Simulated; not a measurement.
# V_Al-V_O in Al2O3 (R-3c), charge 0, part 2 of 2

How does the lattice of Al2O3 (R-3c) respond to V_Al-V_O at charge 0, and which states lie at the filling edge? The model is a cell of 80 host atoms with 1 Al and 1 O taken out.

Plane-wave PAW DFT, PBEsol; relaxation and single points of a defect supercell.

So far: The structure; Relaxation, PBEsol.

**2. Relaxation, PBEsol (continued)**

Level of this step: plane-wave PAW DFT, PBEsol; relaxation of all atoms of a defect supercell; PAW set soft_1.

The steps of the relaxation:

| step | energy less that of the first step (eV) | largest force component (eV/Å) |
| --- | --- | --- |
| 1 | 0.0000 | 4.3321 |
| 2 | -3.1943 | 2.3856 |
| 3 | -4.8633 | 0.6851 |
| 4 | -5.0633 | 0.2961 |
| 5 | -5.0883 | 0.0745 |
| 6 | -5.0903 | 0.0325 |
| 7 | -5.0907 | 0.0117 |

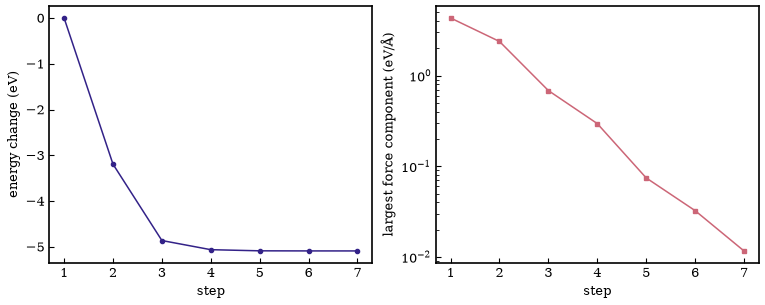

Energy and largest force along the relaxation.

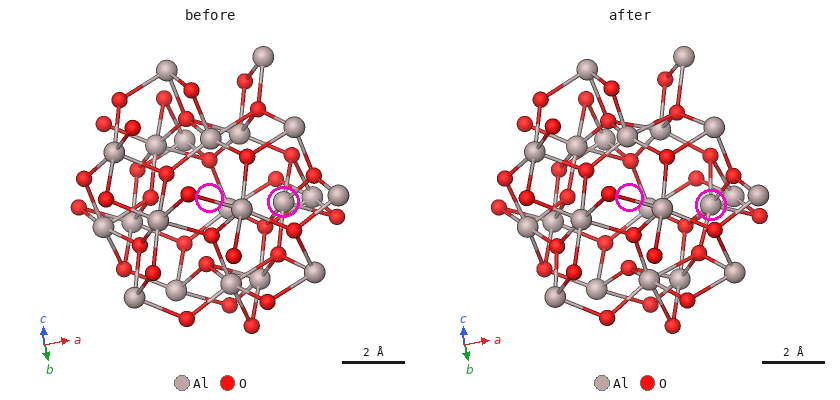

Before and after: the atoms that start within 5 Å of the centre. Al40, which moves most, is ringed if it is among them. A ring with no atom in it marks the empty centre.

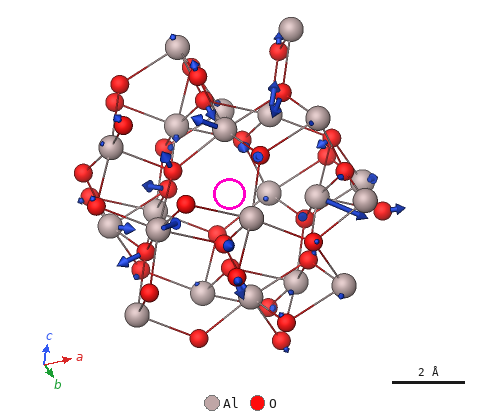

Displacements in the relaxation from the typed sites near the centre, exaggerated, the mean shift taken out; the longest in the cell stands for 0.26 Å. A ring marks the centre wherever it is empty.

The atoms that moved most (Å, from the sites as typed, ahead of the random displacement, the mean shift of all atoms taken out):

| atom | dx | dy | dz | length |
| --- | --- | --- | --- | --- |
| Al40 | 0.079 | 0.206 | 0.137 | 0.260 |
| Al1 | 0.005 | -0.001 | 0.202 | 0.202 |
| Al51 | -0.019 | -0.109 | -0.150 | 0.186 |
| Al52 | 0.059 | -0.115 | 0.103 | 0.166 |
| O25 | -0.057 | 0.144 | 0.036 | 0.159 |
| O24 | -0.094 | -0.012 | -0.123 | 0.155 |
| O19 | -0.113 | -0.095 | 0.031 | 0.151 |
| O17 | 0.059 | -0.079 | -0.086 | 0.132 |

The largest force component ends at 0.0117 eV/Å, within the tolerance of 0.02 eV/Å. The energy fell by 5.09 eV, counted from the randomly displaced start.

The atoms nearest to the centre after the run:

| atom | distance (Å) |
| --- | --- |
| O17 | 2.242 |
| O46 | 2.274 |
| Al51 | 2.353 |
| O25 | 2.384 |
| O19 | 2.385 |
| O15 | 2.655 |
| Al40 | 2.708 |
| Al52 | 2.846 |
| O55 | 2.860 |

**3. Single point**

The relaxed structure is kept and the sampling changed to a 2×2×2 shifted mesh. This run also reports how far each state near the gap is spread, and the spin density at the nuclei.

The sampling is now a 2×2×2 shifted mesh.

Input file q0_M1.point/input.yaml:

```yaml
crystal:
  checkpoint: "../q0_M1.relax.run"
  host: checkpoint
basis:
  ecutwfc: 420
  xc_grid: 2
hamiltonian:
  xc: pbesol
  pseudopotentials: { kind: paw, paw: { folder: soft_1 }, xc_functional: pbe }
kpoints:
  mp_grid: { grid: [2, 2, 2], shift: [0.5, 0.5, 0.5] }
magnetization:
  spin_polarized: true
  initial_magnetization: 1
  spin_locking: { lock_magnetization: hard }
scf:
  occupations: { method: fermi_dirac, width: 0.01 }
  max_iter: 80
output:
  forces: true
  eigenvalues: true
  charged_corrections:
    epsilon: [3.29, 3.29, 3.26]
    static_epsilon: [9.66, 9.66, 11.75]
    defect_position: [0.525512, 0.35197, 0.449054]
  eigenstates: { localisation: true }
  populations: true
  efg: {}
checkpoint:
  read: "../q0_M1.relax.run"
  write: "../q0_M1.point.run"
  compress: false
  write_wavefunctions: false
  write_every: 100000
```

Run with:

```bash
$ dft run input.yaml --threads 4 --pin off --max-ram 7536MiB --backend cpu --events-out ev --progress --plain --runs-dir out
```

Numbers of over 12 decimals in the logs are rounded to 6 here.

The log of the run:

```text
[...]
crystal.checkpoint: the structure is that of <dir>, a `relax` run, at its step 7: its result, under pbesol at a charge of 0 e; 78 atoms read, 0 with a starting moment; crystal.structure_sha256 for this input is
[...]
Crystal: 78 atoms, lattice volume = 684.717 Å³
Basis set: ecut = 420 eV, 13355 PW (Γ), exchange–correlation on 144×144×144 points (8 copies of the dense FFT grid, shifted against one another)
Bands: 266, of which v1, the nominal top of the filled ones, is band 188 counted from 1 (187 counted from 0)
Symmetry: 1 space group operations
[...]
k-points: 4 of 8 (time reversal used)
[...]
Stability of the state it starts from, as read at its close in the collinear treatment: not read negative (Ritz values of 1 − χ₀K, real part plus size of imaginary part, from 1.0 to 1.0, by its mixing steps under no symmetry); [...]
Starting moments: Σ|m| = 1 μB on 78 of 78 sites; this step starts from the density that it was given
[...]
iter 1 solved again at ethr=6.17e-5 eV; its pass at ethr=3.10e-3 eV (dr2=2.31e-1 eV) is discarded
SCF iter   1: F=—  HF=-42735.894059 eV  |F-HF|=—  |Δ(HF+E_count)|=         —  Δρ=4.88e-3 (↑2.41e-4 ↓4.88e-3)  dr2=2.27e-1  dr2_m=3.74e-2  M=1.000 μB ∫|m|=1.084 μB  β_m=0.30  ethr=6.17e-5  ⟨swp⟩=11.5  Hψ=14308  notcnv=0  defer=18
[...]
spin=Collinear: Kerker preconditioning applied to the charge; magnetization (m = ρ↑ − ρ↓) channel mixes plain (no charge-response kernel on spin).
SCF iter   2: F=—  HF=-42735.896298 eV  |F-HF|=—  |Δ(HF+E_count)|=   2.24e-3  Δρ=3.69e-3 (↑6.77e-4 ↓3.69e-3)  dr2=1.17e-1  dr2_m=1.69e-2  M=1.000 μB ∫|m|=1.089 μB  β_m=0.24  ethr=6.06e-5  ⟨swp⟩=2.0  Hψ=2625  notcnv=0  defer=129
[...]
SCF iter  17: F=-42735.887227 eV  HF=-42735.887227 eV  |F-HF|=1.35e-9  |Δ(HF+E_count)|=  7.28e-11  Δρ=4.24e-7 (↑4.30e-8 ↓4.24e-7)  dr2=1.70e-9  dr2_m=2.69e-10  M=1.000 μB ∫|m|=1.079 μB  ethr=1.86e-12  ⟨swp⟩=2.0  Hψ=3578  notcnv=0
SCF 1 converged in 17 iterations: F = -42735.887227 eV  dr2 = 1.70e-9
[...]
SCF converged after 17 iterations
[...]
Magnetization: 1.0000 μB (188.0000 up, 187.0000 down)
Absolute magnetization: 1.0795 μB (∫|ρ↑−ρ↓|, with the PAW one-centre terms)
[...]
Per-site moments (μB) at R_I (Å): [(-0.000466839, 0.764558), (-5.143788654757601e-5, 0.760761), (3.943199247027399e-5, 0.758411), [... 75 left out ...]
Free energy (F): -42735.887227 eV
[...]
Internal energy: -42735.882404 eV  (E = F + TS)
E sigma→0 (E₀):  -42735.884816 eV
Entropy (-TS):   -0.004823 eV (-0.062 meV/atom)
Fermi energy:    7.640235 (↑ 9.512758, ↓ 7.640235) eV
[...]
--- Forces (eV/Å), atoms counted from 1 ---
  atom   1  Al     0.01670795    -0.00066061    -0.04475480
  atom   2  Al    -0.00656509     0.00385986     0.02242615
  [... 12 atoms left out ...]
  atom  15  O     -0.00190889    -0.00164011    -0.00990877
  [... 1 atom left out ...]
  atom  17  O     -0.00142352     0.01420537     0.00265792
  [... 1 atom left out ...]
  atom  19  O      0.01433195     0.02581125    -0.03886193
  [... 5 atoms left out ...]
  atom  25  O      0.02551793    -0.03845783    -0.02845780
  [... 14 atoms left out ...]
  atom  40  Al    -0.02036546    -0.01816249    -0.00223875
  [... 5 atoms left out ...]
  atom  46  O     -0.00772086    -0.00856704     0.01176793
  [... 4 atoms left out ...]
  atom  51  Al     0.01656520     0.00230672     0.04422379
  atom  52  Al    -0.00705939     0.00656277    -0.01086589
  [... 2 atoms left out ...]
  atom  55  O     -0.01015074    -0.01978876     0.01481783
  [... 7 atoms left out ...]
  atom  63  O      0.01719026    -0.00301448     0.01770380
  [... 15 atoms left out ...]
  max |Σ_I F_I| component: 1.02e-5 eV/Å
--- PAW observables at the nuclei: V_zz in 10²¹ V/m², potentials from the cell's mean, atoms counted from 1 ---
  [... 28 lines on atoms farther from the defect left out ...]
  atom  15  O  V_zz =    -4.262680   η = 0.4442   by run symmetry: allowed
            electrostatic potential = -624.017233 V   contact ρ = 2145.063797 e/Å³   contact ρ_s (e/Å³): all electrons -0.007724, valence -0.007473
  [... 2 lines on atoms farther from the defect left out ...]
  atom  17  O  V_zz =    -4.237912   η = 0.8651   by run symmetry: allowed
[...]
atom  19  O  V_zz =    -3.674683   η = 0.9654   by run symmetry: allowed
[...]
atom  25  O  V_zz =    -3.683814   η = 0.8104   by run symmetry: allowed
[...]
atom  40  Al V_zz =    +3.220355   η = 0.1713   by run symmetry: allowed
[...]
atom  46  O  V_zz =    -2.852348   η = 0.7752   by run symmetry: allowed
[...]
atom  51  Al V_zz =    +2.561884   η = 0.5969   by run symmetry: allowed
[...]
atom  52  Al V_zz =    +1.847557   η = 0.6045   by run symmetry: allowed
[...]
atom  55  O  V_zz =    -3.274549   η = 0.7729   by run symmetry: allowed
[...]
atom  63  O  V_zz =    -2.957840   η = 0.6863   by run symmetry: allowed
[...]
--- Band table (eV; the first three rows and the last of 8) ---
[...]
[... further k-points left out ...]
--- Löwdin populations: 78 sites ---
  site symbol       q [e]    m [muB]
     0     Al      1.7442    -0.0033
     1     Al      1.7466    -0.0004
  [... 12 atoms left out ...]
    14      O      6.7589     0.0002
  [... 1 atom left out ...]
    16      O      6.7839     0.0560
  [... 1 atom left out ...]
    18      O      6.6877     0.2838
  [... 5 atoms left out ...]
    24      O      6.6921     0.2742
  [... 14 atoms left out ...]
    39     Al      1.7063    -0.0006
  [... 5 atoms left out ...]
    45      O      6.7849     0.0768
  [... 4 atoms left out ...]
    50     Al      1.6981    -0.0017
    51     Al      1.7170    -0.0004
  [... 2 atoms left out ...]
    54      O      6.7709     0.0089
  [... 7 atoms left out ...]
    62      O      6.7621     0.0043
  [... 15 atoms left out ...]
  spilling = 0.007956 (of n_electrons = 375.000000)
```

Elapsed: 2.4 min, on 4 threads of Arm Neoverse V2, shared host; peak memory 3.8 GiB; 8.9 min of CPU time.

In the SCF lines HF is the Harris–Foulkes energy and dr2 the Hartree energy of the density residual, in eV; the loop may stop once dr2 is under the threshold and the program's other checks hold. Hψ counts applications of the Hamiltonian.

Under PBEsol at a 2×2×2 shifted mesh the largest force component on this structure is 0.09 eV/Å.

From eigenstates.tsv, first k-point; energies on the run's zero. The participation number counts the atoms that a state is spread over, of 78; bands count from 0.

| spin | band | energy (eV) | occupation | participation | largest share on | share |
| --- | --- | --- | --- | --- | --- | --- |
| down | 181 | 6.985 | 1.00 | 33.4 | O5 | 0.07 |
| down | 182 | 7.025 | 1.00 | 26.3 | O9 | 0.12 |
| down | 183 | 7.184 | 1.00 | 12.9 | O25 | 0.18 |
| down | 184 | 7.425 | 1.00 | 6.6 | O17 | 0.35 |
| down | 185 | 7.472 | 1.00 | 5.4 | O46 | 0.40 |
| down | 186 | 7.596 | 0.99 | 3.6 | O24 | 0.50 |
| down | 187 | 7.751 | 0.00 | 5.7 | O25 | 0.29 |
| down | 188 | 11.585 | 0.00 | 10.3 | Al40 | 0.23 |
| down | 189 | 13.768 | 0.00 | 71.8 | Al40 | 0.03 |
| down | 190 | 14.893 | 0.00 | 32.0 | Al51 | 0.10 |
| down | 191 | 15.137 | 0.00 | 20.2 | Al40 | 0.15 |
| up | 182 | 6.962 | 1.00 | 28.6 | O9 | 0.09 |
| up | 183 | 7.022 | 1.00 | 29.6 | O9 | 0.10 |
| up | 184 | 7.182 | 1.00 | 10.0 | O25 | 0.21 |
| up | 185 | 7.267 | 1.00 | 8.5 | O17 | 0.26 |
| up | 186 | 7.372 | 1.00 | 7.2 | O46 | 0.26 |
| up | 187 | 7.441 | 1.00 | 4.9 | O24 | 0.43 |
| up | 188 | 11.581 | 0.00 | 10.3 | Al40 | 0.23 |
| up | 189 | 13.760 | 0.00 | 71.8 | Al40 | 0.03 |
| up | 190 | 14.885 | 0.00 | 32.9 | Al51 | 0.10 |
| up | 191 | 15.132 | 0.00 | 19.8 | Al40 | 0.15 |
| up | 192 | 15.703 | 0.00 | 26.4 | Al52 | 0.12 |

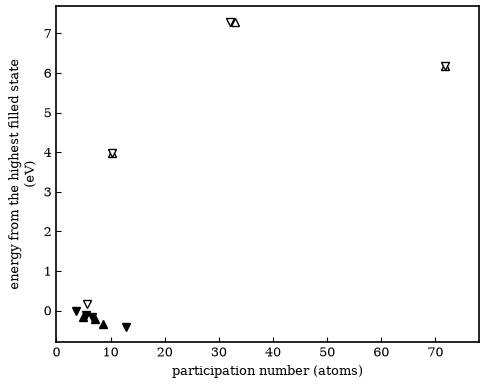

States next to the filling edge at the first k-point: energy against spread. Filled marks are occupied, open marks empty; triangles up and down are the spins.

Valence electrons by atom (Löwdin), nearest atoms first, with the excess over far atoms of the same element, which can also hold differences between inequivalent host sites (the log counts sites from 0):

| atom | distance from the centre (Å) | electrons | excess |
| --- | --- | --- | --- |
| O17 | 2.24 | 6.784 | 0.012 |
| O46 | 2.27 | 6.785 | 0.013 |
| Al51 | 2.35 | 1.698 | -0.047 |
| O25 | 2.38 | 6.692 | -0.080 |
| O19 | 2.38 | 6.688 | -0.084 |
| O15 | 2.66 | 6.759 | -0.013 |
| Al40 | 2.71 | 1.706 | -0.038 |
| Al52 | 2.85 | 1.717 | -0.028 |

The largest moments in the atoms' spheres: O19 0.22, O25 0.22, O24 0.07, O46 0.06, O77 0.05, O74 0.05 μB.

Contact couplings A = (2/3) μ0 ge μB gN μN ρs / (2S h), for each element's most abundant magnetic isotope:

| atom | isotope | distance from the centre (Å) | contact spin density (e/Å³) | A (MHz) |
| --- | --- | --- | --- | --- |
| O25 | 17O | 2.38 | 0.203 | -18.2 |
| O19 | 17O | 2.38 | 0.200 | -17.9 |
| Al32 | 27Al | 3.49 | -0.0616 | -10.6 |
| Al61 | 27Al | 2.95 | -0.0569 | -9.8 |
| Al33 | 27Al | 3.89 | -0.0535 | -9.2 |
| Al62 | 27Al | 3.43 | -0.0528 | -9.1 |
| Al10 | 27Al | 3.05 | -0.0515 | -8.9 |
| Al20 | 27Al | 3.72 | -0.0487 | -8.4 |
| O77 | 17O | 4.42 | 0.0685 | -6.2 |
| O74 | 17O | 4.77 | 0.0659 | -5.9 |

From the caveats of place-levels on the PBEsol run of this state at a 2×2×2 shifted mesh, each cut to its opening words:

- charge 0 (1 μB): its displacements don't fall off away from the defect: farther atoms stand 0.03 Å off the host's places

**4. Outcome**

```json
{
  "charge": "0",
  "total moment": "1.00 μB, locked in the input",
  "energy gained in the first finished relaxation of this state as set up": "5.09 eV, from the randomly displaced start",
  "largest displacement from the ideal sites": "0.26 Å",
  "atoms nearest to the centre": "O 2.24, O 2.27, Al 2.35, O 2.38, O 2.38, O 2.66, Al 2.71 Å",
  "states at the filling edge": "filled in part",
  "largest moment in an atom's sphere": "0.22 μB on O19; 1 other comes within a tenth of that"
}
```

In words: At charge 0 the cell relaxes by 5.09 eV from its start (a figure that depends in part on that start) in its first finished relaxation; after the last one (PBEsol) atoms stand up to 0.26 Å from the ideal sites. place-levels (PBEsol) holds charge 0 at 1 μB, and puts (+1/0) at 0.28 eV and (0/−1) at 0.92 eV above the valence top, with a gap of 6.04 eV. The energy fell by 5.091 eV from the randomly displaced start; against the sites as typed, Al40 ends farthest off, by 0.26 Å, once the mean shift is taken out. Under PBEsol at a 2×2×2 shifted mesh, some levels at the filling edge are filled in part, under a smearing of 0.01 eV. Limits: PBEsol makes the gap too small and tends to spread out bound carriers.

[Logs are printed without paths, hosts, clocks, repeated set-up lines and the standing remarks that a program may print on its own settings, such as how far it seeks lower states.]

[Hosts, paths, dates, database ids (printed as entryN), source tags and the programs' standing remarks are cut or masked in the printed files.]

[A defect's name tells the site on which it was built; relaxed atoms can leave that site.]

[For some hosts the program warned that the k-mesh of the response run may be too coarse for force constants and the static dielectric constant; such warnings are not shown here.]
